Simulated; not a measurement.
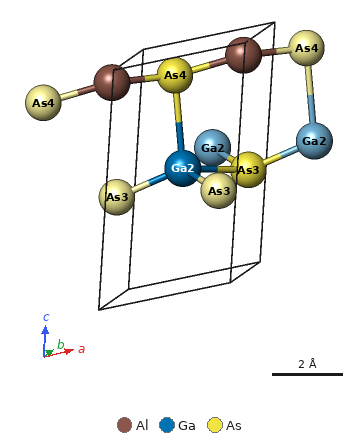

Figure 1. The input geometry (ball-and-stick view of the cell of the calculation, set on other vectors, seen slightly off an axis; neighbours outside the cell are drawn fainter; atoms are numbered from 1 in the order of the input). Near neighbours in the crystal (not all of them lie inside the picture): Al has 2 As at 2.07 to 2.08 Å; Ga has 4 As at 2.14 to 2.74 Å; As has 3 Ga at 2.14 to 2.62 Å; As has 2 Al at 2.07 to 2.08 Å and 1 Ga at 2.74 Å.

# Single-point calculation of AlGaAs$_{2}$

System: AlGaAs$_{2}$ (P1, 4 atoms in the cell).
Method: DFT PBE, scalar-relativistic, plane waves, PAW, no spin polarisation.

The structure derives from a Materials Project entry. It belongs to a series of runs on one base structure; here: all atoms moved at random, sigma 0.25 A a component. Figures and captions count atoms from 1; the log counts them from 0 in places.

**Log**
```
basis.fft_grid_basis auto: the FFT boxes are laid along the combinations [[1, -1, 0], [0, 1, 0], [0, -1, 1]] of the cell's own vectors, 4.057, 7.026 and 4.057 Å long. The dense box has 30×48×30 points. Along the cell's own vectors, as sized, it would have 48×48×48, 2.56 times as many. basis.fft_grid_basis: typed keeps the cell's own vectors: state it where this run's energies or levels are differenced outside the engine with another run's, or held beside a run that keeps those vectors. Those combinations have planes normal to reciprocal vector 3, as the cell's own vectors have. Each planar average written beside output.write_density, output.write_potential has a row for each plane of the box: 30. The volumetric files lie along those combinations, not along the cell's own vectors: a cube or XSF file states them, and fields.json those of NumPy files.
Engine: dft, x86_64-unknown-linux-gnu
Pseudopotentials: kind: paw
Pseudopotential: Al, paw, valence charge 3, recommended cutoff 420 eV (normal), Al.paw
Pseudopotential: Ga, paw, valence charge 13, recommended cutoff 420 eV (normal), Ga.paw
Pseudopotential: As, paw, valence charge 15, recommended cutoff 420 eV (normal), As.paw
Functional definition: PBE
  parameter kappa = 0.804
  parameter beta = 0.06672455060314922
  exchange = pbe_x(kappa = kappa, mu = beta*pi^2/3)
  correlation = pbe_c(beta = beta)
Crystal: 4 atoms, lattice volume = 94.426 Å³
Basis set: ecut = 420 eV, 1853 PW (Γ), FFT grids on a1−a2, a2, −a2+a3, exchange–correlation on 60×96×60 points (8 copies of the dense FFT grid, shifted against one another)
Bands: 28, of which v1, the nominal top of the filled ones, is band 23 counted from 1 (22 counted from 0)
Symmetry: 1 space group operations
Space group: P1 (ITA 1), of the structure as read, at distance tolerance 4.6e-5 Å
k-points: 112 of 216 (time reversal used)
Non-local potential: Al, projectors of the file, l = 0: 2, l = 1: 2, l = 2: 1
Non-local potential: Ga, projectors of the file, l = 0: 2, l = 1: 2, l = 2: 3, l = 3: 1
Non-local potential: As, projectors of the file, l = 0: 2, l = 1: 2, l = 2: 3, l = 3: 1
PAW form: soft (Blöchl's): semilocal exchange-correlation on the pseudo side does not see the compensation charge
PAW one-centre angular grid: Al, 110 points (default); XC on 64 Gauss nodes
PAW one-centre angular grid: Ga, 590 points (default); XC on 64 Gauss nodes
PAW one-centre angular grid: As, 590 points (default); XC on 64 Gauss nodes
Initial density: superposition of atomic densities (neutral atoms: chi_scale 0, normalization atom), corrected by the library's trained network
Initial wavefunctions: pseudopotential atomic-orbital guess
Functional: x = pbe(κ = 0.804, μ = 0.2195149727645171), c = pbe(β = 0.06672455060314922)
SCF iter   1: F=—  HF=-14030.666172 eV  |F-HF|=—  |Δ(HF+E_count)|=         —  Δρ=2.12e-3  dr2=8.61e-3  ethr=1.77e-3  ⟨swp⟩=6.4  Hψ=14383  notcnv=0
preconditioner: auto → LDOS  [metal: Δε(μ)=0.032 eV  Ē_g=12.207 eV  σ=0.050 eV  W_gap=0.32  n_scr=28 (ndim 8)  ℏωp=19.5 eV  f_vac=0.021  D(μ)=1.11/eV (n_scr^D=2)  β→1.0]
SCF iter   2: F=—  HF=-14030.665295 eV  |F-HF|=—  |Δ(HF+E_count)|=   8.77e-4  Δρ=8.40e-4  dr2=9.59e-4  ethr=1.87e-5  ⟨swp⟩=2.1  Hψ=6669  notcnv=0  defer=99
SCF iter   3: F=—  HF=-14030.665079 eV  |F-HF|=—  |Δ(HF+E_count)|=   2.16e-4  Δρ=3.32e-4  dr2=1.44e-4  ethr=2.08e-6  ⟨swp⟩=2.0  Hψ=4497  notcnv=0  defer=99
SCF iter   4: F=—  HF=-14030.665023 eV  |F-HF|=—  |Δ(HF+E_count)|=   5.58e-5  Δρ=1.03e-4  dr2=1.01e-5  ethr=3.12e-7  ⟨swp⟩=2.0  Hψ=4497  notcnv=0  defer=99
SCF iter   5: F=—  HF=-14030.665014 eV  |F-HF|=—  |Δ(HF+E_count)|=   9.20e-6  Δρ=2.52e-5  dr2=1.76e-6  ethr=2.19e-8  ⟨swp⟩=2.0  Hψ=4496  notcnv=0  defer=99
SCF iter   6: F=—  HF=-14030.665014 eV  |F-HF|=—  |Δ(HF+E_count)|=   2.11e-7  Δρ=7.86e-6  dr2=1.07e-7  ethr=3.82e-9  ⟨swp⟩=2.0  Hψ=3752  notcnv=0  defer=99
SCF iter   7: F=-14030.665014 eV  HF=-14030.665014 eV  |F-HF|=9.03e-9  |Δ(HF+E_count)|=   2.55e-8  Δρ=2.70e-6  dr2=1.73e-8  ethr=2.17e-10  ⟨swp⟩=11.7  Hψ=19999  notcnv=0
SCF 1 converged in 7 iterations: F = -14030.665014 eV  dr2 = 1.73e-8
  greatest PAW one-centre occupation: 0.999 electrons in one spin orbital (limit 2), on the As atom at site 3 (counted from 0), in its partial waves of l = 2
SCF converged after 7 iterations
Free energy (F): -14030.665014 eV
Harris-Foulkes:  -14030.665014 eV  (|F-HF|=9.03e-9)
Internal energy: -14030.663409 eV  (E = F + TS)
E sigma→0 (E₀):  -14030.664211 eV
Entropy (-TS):   -0.001605 eV (-0.401 meV/atom)
Fermi energy:    7.220195 eV
--- Per-component energies (eV) ---
  E_band       = -612.137364
  E_kinetic    = 348.649344
  E_local      = -6582.170497  (includes V_loc(G=0)·N_el)
  E_nonlocal   = -905.915558
  E_hartree    = 3361.393447
  E_xc         = -268.262728
  E_vxc        = -246.608437  (∫ρ·V_xc dr)
  E_paw        = -6125.730743  (= ΣΔE_a)
  E_vpaw       = 51.123681  (= ΣTr[D̂ρ^β])
  E_aug_tail   = -0.000107  (compensation charges beyond the density's cutoff)
  E_ewald      = -3858.626566
  E_smearing   = -0.001605  (= −TS)
  E_closure    = -0.000000  (closes the sum)
  Σ components = -14030.665014   (vs F -14030.665014, Δ=0.00e0)
--- Forces (eV/Å), atoms counted from 1 ---
  atom   1  Al    -0.22976875    -2.88520616     1.97245042
  atom   2  Ga     3.51384224    -2.40021640     1.35636319
  atom   3  As    -3.49428183     2.58822091    -1.96855340
  atom   4  As     0.21021749     2.69718521    -1.36027264
  max |Σ_I F_I| component: 1.64e-5 eV/Å
--- Stress (GPa, compression-positive) ---
       35.051429      -4.034333       2.591051
       -4.034333      -0.476884      -0.802193
        2.591051      -0.802193      -0.570785
  P = ⅓ Tr σ = 11.3346 GPa (113.346 kbar)
--- Band table (eV; the first three rows and the last of 112) ---
  k-point 0: bands = ["-28.2887", "-28.2112", "-28.1919", "-28.1149", "-28.1128", "-27.9908", "-27.9683", "-27.9187", "-27.8892", "-27.8841", "-8.1557", "-7.9709", "-7.9455", "-7.8915", "-7.8885", "-5.6371", "-4.2957", "1.8678", "3.4817", "5.5336", "6.6411", "7.1869", "7.2361", "7.4594", "7.7240", "10.0967", "10.7186", "11.2233"]
  k-point 1: bands = ["-28.2888", "-28.2112", "-28.1916", "-28.1147", "-28.1128", "-27.9907", "-27.9682", "-27.9187", "-27.8892", "-27.8840", "-8.1551", "-7.9684", "-7.9422", "-7.8948", "-7.8869", "-5.4334", "-4.1339", "2.0765", "3.3286", "4.3529", "5.0655", "5.5988", "7.0100", "8.0493", "8.9100", "10.5907", "11.0001", "11.9859"]
  k-point 2: bands = ["-28.2889", "-28.2112", "-28.1911", "-28.1143", "-28.1130", "-27.9905", "-27.9681", "-27.9187", "-27.8892", "-27.8837", "-8.1565", "-7.9645", "-7.9336", "-7.9007", "-7.8830", "-4.9467", "-3.7545", "1.8162", "3.0532", "3.2586", "3.4649", "4.9372", "6.0539", "7.4931", "8.6868", "11.0992", "12.6093", "13.0249"]
  k-point 111: bands = ["-28.2887", "-28.2112", "-28.1919", "-28.1149", "-28.1128", "-27.9908", "-27.9683", "-27.9187", "-27.8892", "-27.8841", "-8.1563", "-7.9704", "-7.9453", "-7.8915", "-7.8885", "-5.4158", "-4.6681", "3.2670", "3.5088", "4.4225", "5.5709", "6.6994", "7.1166", "7.4767", "8.3775", "10.2953", "10.8951", "12.2787"]
```

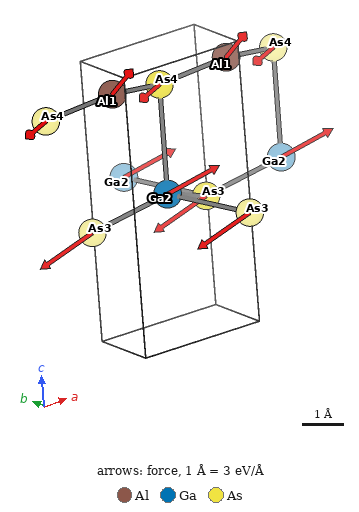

Figure 2. Forces on the atoms as red arrows (ball-and-stick view of the cell of the calculation, set on other vectors, seen slightly off an axis; neighbours outside the cell are drawn fainter; atoms are numbered from 1 in the order of the input). The largest act on As3 (4.77 eV/Å); Ga2 (4.47 eV/Å); Al1 (3.50 eV/Å); As4 (3.03 eV/Å). The geometry is not a stationary point of this energy.

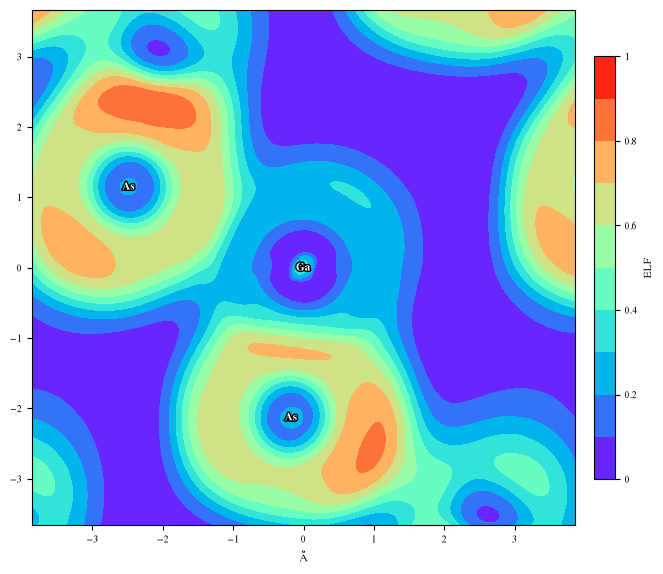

Figure 3. Electron localisation function on the (11̄0) plane of the conventional cell. The section cuts through Ga and As sites. Ga–As (2.14 Å): the ELF is about 0.65 at the midpoint. Core electrons are frozen (PAW), so the fields are smoothed inside the atomic spheres.

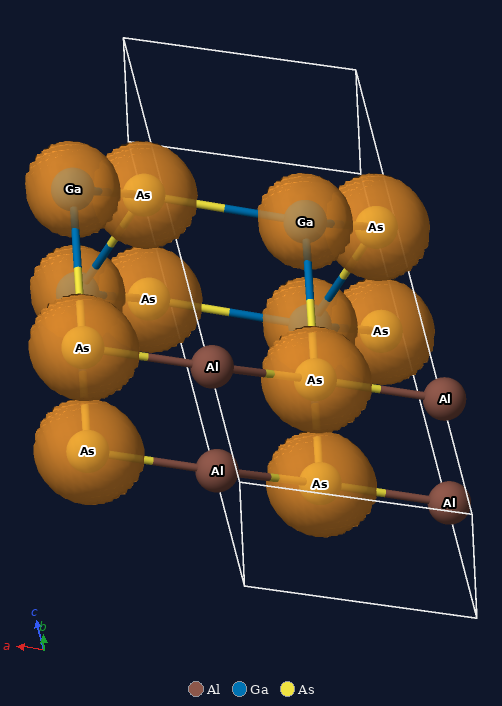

Figure 4. Isosurface of the valence pseudo-density at 1 e/Å³ (orange), seen at an oblique angle. Sticks mark near contacts. The outline is the cell set on symmetry axes. At this value the density breaks into separate islands; it holds about 65 % of the electrons treated as valence (semicore included). It is pinched off along the Al–As (2.07 Å) and Ga–As (2.14 Å) contacts. On the grid the lowest density along these lines, outside the cores, is 0.66 e/Å³ (Al–As, 2.07 Å) and 0.76 e/Å³ (Ga–As, 2.14 Å).

This output came from the following input.

**The input**
```yaml
crystal:
  lattice:
    - [2.0285908593, 1.1712074787, 6.6239081417]
    - [-2.0285908593, 1.1712074787, 6.6239081417]
    - [0.0, -2.3424149574, 6.6239081417]
  atoms:
    - { symbol: Al, position: [1.0700320003, 1.0453729925, 0.82250067] }
    - { symbol: Ga, position: [0.4543973789, 0.5267300307, 0.5132181705] }
    - { symbol: As, position: [0.1131686523, 0.0870251629, 0.2118217145] }
    - { symbol: As, position: [0.6124029685, 0.5908728138, 0.702460445] }
basis:
  ecutwfc: 420
kpoints:
  mp_grid: { grid: [6, 6, 6] }
hamiltonian:
  xc: pbe
scf:
  occupations: { method: gaussian, width: 0.05 }
output:
  forces: true
  stress: true
  eigenvalues: true
  write_density: true
  write_potential: true
  elf: true
  volumetric_format: npy
```

Run as:
```bash
dft run input.yaml --threads 1 --pin off --max-ram 2560MiB --backend cpu --events-out ev --progress --plain --runs-dir out
```

**Key numbers**

```tsv
quantity	value
outcome	converged
space group (tolerance 0.01 Å)	P1 (1)
electrons treated	46
free energy	−14030.6650 eV
Fermi energy	7.220 eV
gap on the k-point mesh	none (metallic)
pressure	11.33 GPa
largest force (length of the vector)	4.773 eV/Å
hardware	1 thread of Intel Xeon (Granite Rapids), 32 GiB of memory available, shared host
wall time	15 s
peak memory	0.52 GiB
```
